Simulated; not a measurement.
# Density of states of HfSiO₄

Hafnon (HfSiO₄) (space group I4₁/amd, No. 141), a = 6.572 Å and c = 5.963 Å. Calculated with the LDA functional (a plane-wave cutoff of 420 eV and 6 × 6 × 6 k-points); the density of states was taken on 10 × 10 × 10 k-points. Zero is the top of the valence band.

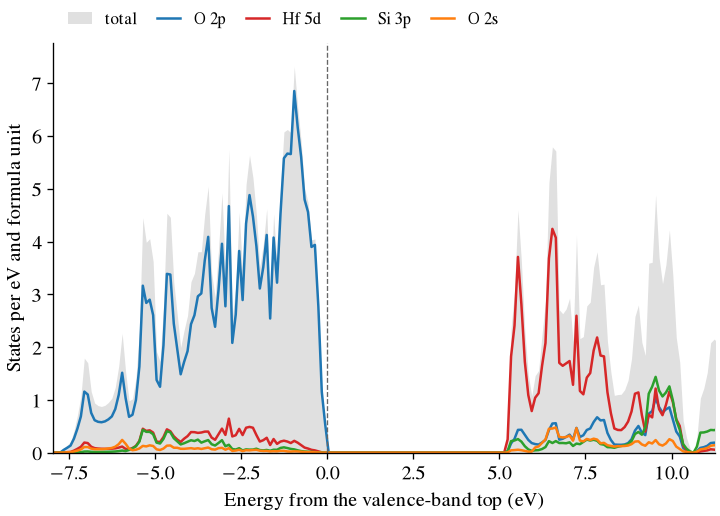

**Where in the plot is the highest peak of filled states, and what makes it?** Near −1.0 eV; almost purely O 2p (94 %).

**Which shell makes up most of the top of the valence band?** Almost purely O 2p (96 %), counted over the uppermost 1 eV.

**How wide is the gap?** About 5.3 eV.

**What are the lowest empty states made of?** Mostly Hf 5d (74 %), counted over 1.5 eV from the edge.

LDA as a rule gives too small a gap. The run has no spin–orbit coupling, which matters for Hf.

Run time: 16 s on 4 threads of Intel Xeon Platinum 8559C (Emerald Rapids), shared host (SCF, bands and DOS, LDA, HfSiO4, 12 atoms, k-mesh 6×6×6, cutoff 420 eV, dense mesh 10×10×10).
